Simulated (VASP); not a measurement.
# A single sheet of ZrBrN in VASP, part 2 of 2

Wanted: how a single sheet of ZrBrN relaxes, and what it costs to take an electron out.

VASP 6.6.1; PBEsol; plane waves and PAW (Br, Zr_sv, N).

So far. Step 2 (Surface relaxation): The run ended after 10 ionic steps, 0.190 eV below its first step, once the forces on the free atoms met EDIFFG = -0.03.

## Step 3: Potential and states of the slab

A static run writes the electrostatic potential without exchange and correlation (LVHAR), which is flat in the vacuum and gives the level to count from. The dipole correction cancels the field that unlike faces would set up across the vacuum.

The input, INCAR:

```
SYSTEM = ZrBrN
PREC = Normal
ENCUT = 400
EDIFF = 1E-06
NELM = 120
ISMEAR = 0
SIGMA = 0.05
LREAL = .FALSE.
ALGO = Fast
GGA = PS
NBANDS = 40
LORBIT = 11
LWAVE = .FALSE.
LCHARG = .TRUE.
IDIPOL = 3
LDIPOL = .TRUE.
DIPOL = 0.5 0.5 0.5
LVHAR = .TRUE.
LVACPOTAV = .TRUE.
LELF = .TRUE.
NEDOS = 1500
```

The input, POSCAR:

```
ZrBrN
1.0
    3.5810000000      0.0000000000      0.0000000000
    0.0000000000      4.1160000000      0.0000000000
    0.0000000000      0.0000000000     21.0907000000
Br Zr N
2 2 2
Direct
    0.5000000000      0.5000000000      0.6400665141
    0.0000000000      0.0000000000      0.3599334859
    0.0000000000      0.5000000000      0.5414784841
    0.5000000000      0.0000000000      0.4585215159
    0.0000000000      0.0000000000      0.5136551377
    0.5000000000      0.5000000000      0.4863448623
```

The input, KPOINTS:

```
Automatic mesh
0
Gamma
7 6 1
0 0 0
```

The input, KPOINTS_OPT:

```
Line mode
14
Line-mode
Reciprocal
  0.00000000   0.00000000   0.00000000 GAMMA
  0.50000000   0.00000000   0.00000000 X

  0.50000000   0.00000000   0.00000000 X
  0.50000000   0.50000000   0.00000000 S

  0.50000000   0.50000000   0.00000000 S
  0.00000000   0.50000000   0.00000000 Y

  0.00000000   0.50000000   0.00000000 Y
  0.00000000   0.00000000   0.00000000 GAMMA

  0.00000000   0.00000000   0.00000000 GAMMA
  0.50000000   0.50000000   0.00000000 S
```

The projector-augmented-wave data sets are Br, Zr_sv and N (PBE family, release 64).

Command:

```console
> mpirun -np 2 vasp_std
```

The program printed:

```text
[banner, memory and clock lines left out]
running    2 mpi-ranks, on    1 nodes
 distrk:  each k-point on    2 cores,    1 groups
 distr:  one band on    1 cores,    2 groups

 POSCAR found type information on POSCAR BrZrN
 POSCAR found :  3 types and       6 ions
 [... a notice as in an earlier step ...]

 LDA part: xc-table for (Slater+PW92), standard interpolation
 POSCAR, INCAR and KPOINTS ok, starting setup
 FFT: planning ... GRIDC
 FFT: planning ... GRID_SOFT
 FFT: planning ... GRID
 WAVECAR not read
 entering main loop
       N       E                     dE             d eps       ncg     rms          rms(c)
DAV:   1     0.378397451758E+03    0.37840E+03   -0.18970E+04  1448   0.810E+02
DAV:   2    -0.140032423295E+02   -0.39240E+03   -0.37606E+03  1784   0.247E+02
DAV:   3    -0.563603531145E+02   -0.42357E+02   -0.41828E+02  1912   0.738E+01
DAV:   4    -0.587318382727E+02   -0.23715E+01   -0.23598E+01  1976   0.158E+01
DAV:   5    -0.588029306022E+02   -0.71092E-01   -0.71086E-01  1736   0.216E+00    0.345E+01
RMM:   6    -0.495133399130E+02    0.92896E+01   -0.21579E+01  1425   0.155E+01    0.140E+01
RMM:   7    -0.492573143670E+02    0.25603E+00   -0.17152E+00  1778   0.561E+00    0.749E+00
RMM:   8    -0.492302481553E+02    0.27066E-01   -0.95465E-01  1971   0.316E+00    0.160E+00
RMM:   9    -0.492539036433E+02   -0.23655E-01   -0.28689E-01  2124   0.171E+00    0.104E+00
RMM:  10    -0.492630931741E+02   -0.91895E-02   -0.10178E-01  2306   0.909E-01    0.440E-01
RMM:  11    -0.492675813811E+02   -0.44882E-02   -0.43003E-02  2291   0.620E-01    0.243E-01
RMM:  12    -0.492692394174E+02   -0.16580E-02   -0.15628E-02  2337   0.353E-01    0.890E-02
RMM:  13    -0.492700667613E+02   -0.82734E-03   -0.69071E-03  2369   0.241E-01    0.751E-02
RMM:  14    -0.492705767476E+02   -0.50999E-03   -0.27322E-03  2387   0.159E-01    0.768E-02
WARNING in EDDRMM: call to ZHEGV failed, returncode =   6  3      5
RMM:  15    -0.492707870784E+02   -0.21033E-03   -0.12768E-03  2376   0.108E-01    0.211E-02
RMM:  16    -0.492709505431E+02   -0.16346E-03   -0.59179E-04  2405   0.760E-02    0.202E-02
RMM:  17    -0.492710412629E+02   -0.90720E-04   -0.30348E-04  2381   0.526E-02    0.354E-03
RMM:  18    -0.492710748459E+02   -0.33583E-04   -0.15931E-04  2234   0.365E-02    0.529E-03
RMM:  19    -0.492710882569E+02   -0.13411E-04   -0.82711E-05  2161   0.260E-02    0.772E-03
WARNING in EDDRMM: call to ZHEGV failed, returncode =   6  3     12
RMM:  20    -0.492710928034E+02   -0.45466E-05   -0.45394E-05  1995   0.190E-02    0.893E-03
RMM:  21    -0.492710978455E+02   -0.50421E-05   -0.26779E-05  1861   0.148E-02    0.734E-03
RMM:  22    -0.492711018459E+02   -0.40004E-05   -0.16762E-05  1784   0.118E-02    0.639E-03
RMM:  23    -0.492711033048E+02   -0.14589E-05   -0.10566E-05  1596   0.945E-03    0.631E-03
RMM:  24    -0.492711042264E+02   -0.92160E-06   -0.66441E-06  1491   0.767E-03
|                                                                             |
|           W    W    AA    RRRRR   N    N  II  N    N   GGGG   !!!           |
|           W    W   A  A   R    R  NN   N  II  NN   N  G    G  !!!           |
|           W    W  A    A  R    R  N N  N  II  N N  N  G       !!!           |
|           W WW W  AAAAAA  RRRRR   N  N N  II  N  N N  G  GGG   !            |
|           WW  WW  A    A  R   R   N   NN  II  N   NN  G    G                |
|           W    W  A    A  R    R  N    N  II  N    N   GGGG   !!!           |
|                                                                             |
|     Did not find any points to average over, which means that no vacuum     |
|     field-free region was found. Please increase the size of  your cell     |
|     in the dimension of the dipole correction to obtain accurate            |
|     workfunction values.                                                    |
|                                                                             |

   1 F= -.49271104E+02 E0= -.49271104E+02  d E =-.138936E-10
 Start KPOINTS_OPT (optional k-point list driver)
k-point batch [1-16\70]
       N       E                     dE             ncg
DAV:   1    -0.606353744010E+04   -0.16359E+05     1456
DAV:   2    -0.119108833539E+05   -0.58473E+04     1760
DAV:   3    -0.125482971796E+05   -0.63741E+03     1904
DAV:   4    -0.125922970867E+05   -0.44000E+02     2016
DAV:   5    -0.125933912699E+05   -0.10942E+01     1760
DAV:   6    -0.125934099355E+05   -0.18666E-01     1768
DAV:   7    -0.125934104281E+05   -0.49265E-03     1896
DAV:   8    -0.125934104382E+05   -0.10055E-04     1632
DAV:   9    -0.125934104383E+05   -0.17653E-06     1232
[...]
k-point batch [65-70\70]
       N       E                     dE             ncg
DAV:   1     0.329039692971E+03   -0.10621E+05      576
DAV:   2    -0.165320101737E+04   -0.19822E+04      672
DAV:   3    -0.186822000670E+04   -0.21502E+03      736
DAV:   4    -0.188303007042E+04   -0.14810E+02      720
DAV:   5    -0.188333567953E+04   -0.30561E+00      664
DAV:   6    -0.188333964089E+04   -0.39614E-02      696
DAV:   7    -0.188333973288E+04   -0.91991E-04      680
DAV:   8    -0.188333973844E+04   -0.55672E-05      680
DAV:   9    -0.188333973850E+04   -0.54433E-07      480
```

It took 2.5 min on 2 MPI ranks of Intel Xeon Platinum 8259CL at 2.50GHz (Skylake/Cascade Lake), shared host; peak memory 0.5 GiB.

From OUTCAR (step 3):

```text
 Found     16 irreducible k-points:

   k-points           NKPTS =     16   k-points in BZ     NKDIM =     16   number of bands    NBANDS=     40

   NELECT =      48.0000    total number of electrons

 E-fermi :  -2.2082

 k-point     1 :       0.0000    0.0000    0.0000
  band No.  band energies     occupation
    ...
     20      -3.9925      2.00000
     21      -3.8443      2.00000
     22      -3.4491      2.00000
     23      -2.9265      2.00000
     24      -2.4185      2.00000
     25      -0.6774      0.00000
     26       0.8127      0.00000
     27       0.8809      0.00000
     28       1.8638      0.00000
     29       1.9504      0.00000
    ...

 k-point     2 :       0.1429    0.0000    0.0000
  band No.  band energies     occupation
    ...
     20      -4.0640      2.00000
     21      -4.0060      2.00000
     22      -3.7994      2.00000
     23      -3.4061      2.00000
     24      -2.9270      2.00000
     25      -0.1036      0.00000
     26       1.1745      0.00000
     27       1.2270      0.00000
     28       1.8423      0.00000
     29       1.8885      0.00000
    ...

  Total       -0.8969129     -1.2938452     -1.0936401      0.0000000      0.0000000      0.0000000
  in kB       -4.6226411     -6.6684090     -5.6365627      0.0000000      0.0000000      0.0000000
  external PRESSURE =      -5.6425376 kB  Pullay stress =       0.0000000 kB

 POSITION                                       TOTAL-FORCE (eV/Angst)
 -----------------------------------------------------------------------------------
      1.79050      2.05800     13.49945         0.000000      0.000000     -0.001785
      0.00000      0.00000      7.59125         0.000000      0.000000      0.001785
      0.00000      2.05800     11.42016         0.000000      0.000000     -0.007948
      1.79050      0.00000      9.67054         0.000000      0.000000      0.007948
      0.00000      0.00000     10.83335         0.000000      0.000000      0.000186
      1.79050      2.05800     10.25735         0.000000      0.000000     -0.000186
 -----------------------------------------------------------------------------------
    total drift:                                0.000000      0.000000      0.000000

  FREE ENERGIE OF THE ION-ELECTRON SYSTEM (eV)
  ---------------------------------------------------
  free  energy   TOTEN  =       -49.2711042264 eV

  energy  without entropy=      -49.2711042264  energy(sigma->0) =      -49.27110423

 vacuum level on the upper side and lower side of the slab         3.965         3.965

[... 9 parts as in an earlier step ...]

[... 6 further parts left out ...]
```

This step gave:

| Property | Result |
| --- | --- |
| electronic cycles | 24 |
| Fermi energy | -2.208 eV |
| least gap on mesh and path | 1.741 eV |
| least direct gap on mesh and path | 1.741 eV |
| vacuum levels | 3.965, 3.965 eV |
| ionisation potentials of the upper and lower face | 6.383, 6.383 eV |
| electron affinities of the upper and lower face | 4.642, 4.642 eV |

The electronic bands at the labelled points (eV, zero at the valence-band top; v1 is the highest filled band, c1 the lowest empty one):

```
point     v4     v3     v2     v1    c1    c2    c3    c4
    Γ  -1.43  -1.03  -0.51   0.00  1.74  3.23  3.30  4.28
    X  -1.05  -1.05  -0.97  -0.97  3.45  3.45  3.75  3.75
    S  -1.65  -1.65  -1.54  -1.54  3.16  3.16  3.20  3.20
    Y  -1.54  -1.54  -0.96  -0.96  2.86  2.86  3.92  3.92
    Γ  -1.43  -1.03  -0.51   0.00  1.74  3.23  3.30  4.28
    S  -1.65  -1.65  -1.54  -1.54  3.16  3.16  3.20  3.20
```

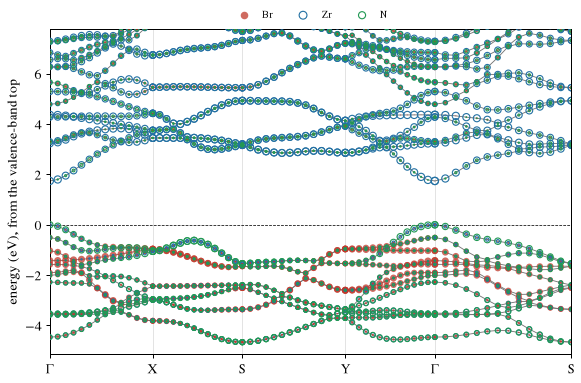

Electronic bands along the path; dots are coloured as in the legend, and their area grows with the weight.

The density of states has structure finer than the step of the table below, so its rows give means over 2 eV, whole bins alone (the curve runs from -12.0 to 9.73 eV). Peaks (eV: height): total -3.5: 16.3, -3.4: 13.3, -1.6: 14.2, 7.5: 12.2; Br s 5.3: 0.155, 5.7: 0.314, 7.5: 0.165, 7.9: 0.137; Br p -2.6: 3.59, -1.6: 6.25, -1.4: 3.66, -1.2: 4.38; Zr s -4.3: 0.719, -3.9: 0.447, 4.8: 0.21, 8.2: 0.23; Zr p -3.4: 0.424, -2.9: 0.217, -1.7: 0.174, -1.0: 0.172.

Density of states against energy, zero at the valence-band top; means over each step; 7 of 8 lines; values in states/eV/cell:

```
energy (eV)  total    Br s    Br p     Zr s     Zr p    Zr d      N s
         -6      0       0       0        0        0       0        0
         -4   4.39  0.0117   0.614    0.111   0.0826   0.814  0.00952
         -2   6.41  0.0144    2.40   0.0367   0.0809   0.535   0.0131
          0   1.19  2.9e-4   0.235  0.00773   0.0251  0.0781  0.00265
          2  0.767  7.3e-4  0.0224  0.00458  0.00291   0.467  0.00218
          4   5.17  0.0125   0.184   0.0660   0.0328    3.14   0.0106
          6   3.49  0.0662   0.113   0.0251   0.0508    1.21   0.0859
          8   5.58  0.0417   0.185   0.0754   0.0595    1.05   0.0788
```

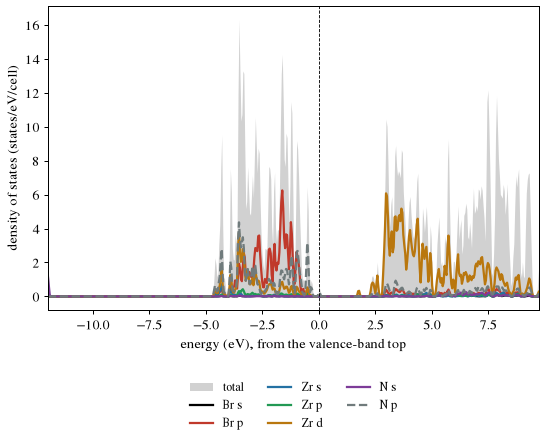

Density of states, plotted against energy.

The planar average of the electrostatic potential oscillates, so the rows of the table below give means over windows of 2 Å about each position, cut where the curve ends. Its maxima inside the range that stand out by 2 % of the span (Å: eV): 8.5: 1.38, 10.7: -10.6, 12.6: 1.38. Its minima: 7.6: -4.10, 10.0: -11.9, 11.1: -11.9, 13.5: -4.10.

Zero at the Fermi level. The planar average of the electrostatic potential by height; means over each step:

```
height (Å)  planar average of the electrostatic potential (eV)
         0                                                6.17
         2                                                6.17
         4                                                6.17
         6                                                5.27
         8                                               -1.73
        10                                               -9.80
        12                                               -4.93
        14                                               0.294
        16                                                6.13
        18                                                6.17
        20                                                6.17
```

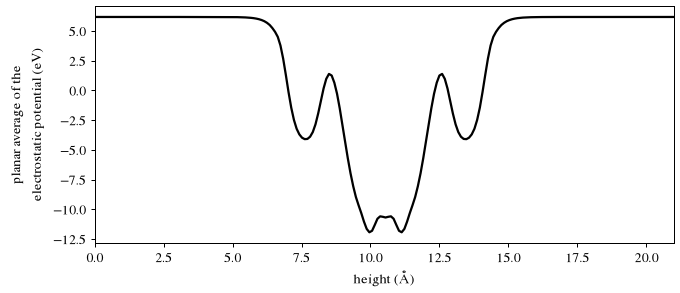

Planar average of the electrostatic potential, plotted against height.

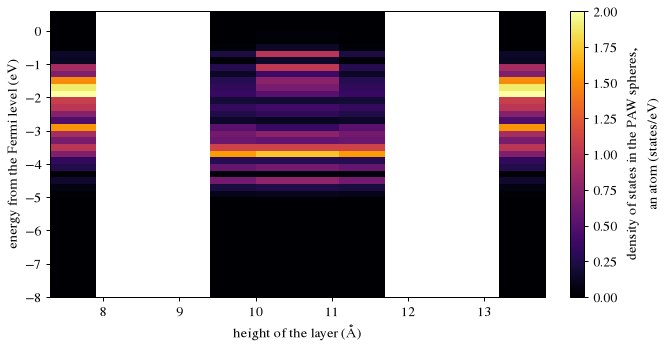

Density of states in the PAW spheres, an atom over height of the layer and energy from the Fermi level.

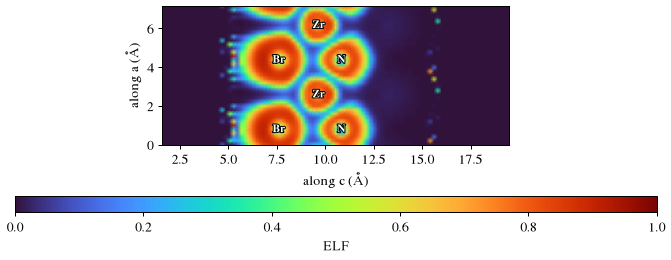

ELF in the ca plane at fractional y = 0.000, with atoms of Br and Zr and N within 0.2 Å of it. It is the smooth field of the valence electrons, not physical close to the nuclei. The map starts off the cell's origin, so that atoms lie inside it. The far vacuum is left out of the map.

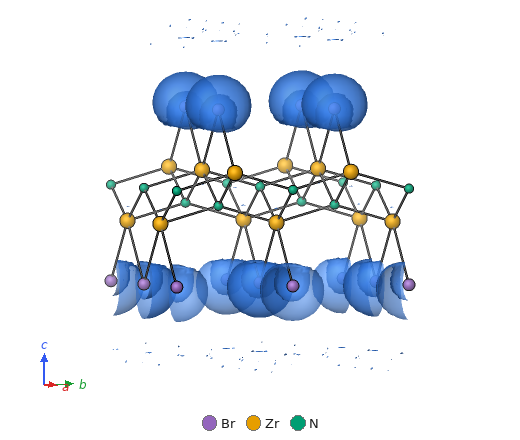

Surface of ELF = 0.85. 2×2×1 cells are drawn.

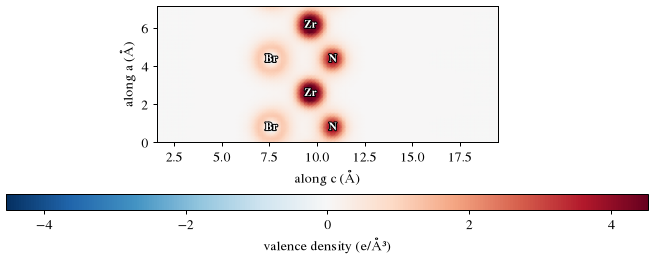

Valence density in the ca plane at fractional y = 0.000, with atoms of Br and Zr and N within 0.2 Å of it. It is the smooth field of the valence electrons, not physical close to the nuclei. The map starts off the cell's origin, so that atoms lie inside it. The far vacuum is left out of the map.

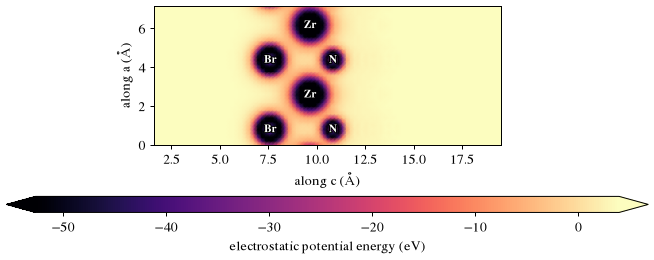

Electrostatic potential energy in the ca plane at fractional y = 0.000, with atoms of Br and Zr and N within 0.2 Å of it. With pseudopotentials it is smooth inside the atoms' cores, unlike the true potential. The map starts off the cell's origin, so that atoms lie inside it. The far vacuum is left out of the map.

The map of layer states is cut here 0.5 eV above the Fermi level, so it leaves out the states above that.

The vacuum level lies 6.38 eV above the highest filled level at the upper face; both faces agree, as the slab has next to no dipole.

The program found no field-free point at its default tolerance, but its printed level agrees with the flat part of the planar average.

## Step 4: Putting the energies together

This step: slab, PBEsol; plane waves and PAW (VASP 6.6.1).

This step runs nothing: it gathers the runs above.

This step gave:

```
ionisation potential at the upper face : 6.383 eV
```

## Step 5: Outcome

```json
{"ionisation potential of the clean slab": "6.38 eV"}
```

The ionisation potential is 6.38 eV at both faces. The atom that ends on top (Br) moved inwards by 0.09 Å, counted from the mean of all atoms. Semilocal band edges put the ionisation potential too low and the gap too small. The cell in the plane was kept as given and was not relaxed here. The slab has a gap, so the level below the vacuum is counted from the highest filled level.

[Lines on the potential files, build, host, timing and source positions are cut from VASP's logs without a mark.]

[Logs are printed without paths, hosts, clocks, repeated set-up lines and the standing remarks that a program may print on its own settings, such as how far it seeks lower states.]

[Hosts, paths, dates, database ids (printed as entryN), source tags and the programs' standing remarks are cut or masked in the printed files.]

[Runs that stopped without an error message from VASP are left out.]

[In band tables of VASP the shares of atoms and orbitals are scaled to a sum of 1 inside the atoms' spheres.]
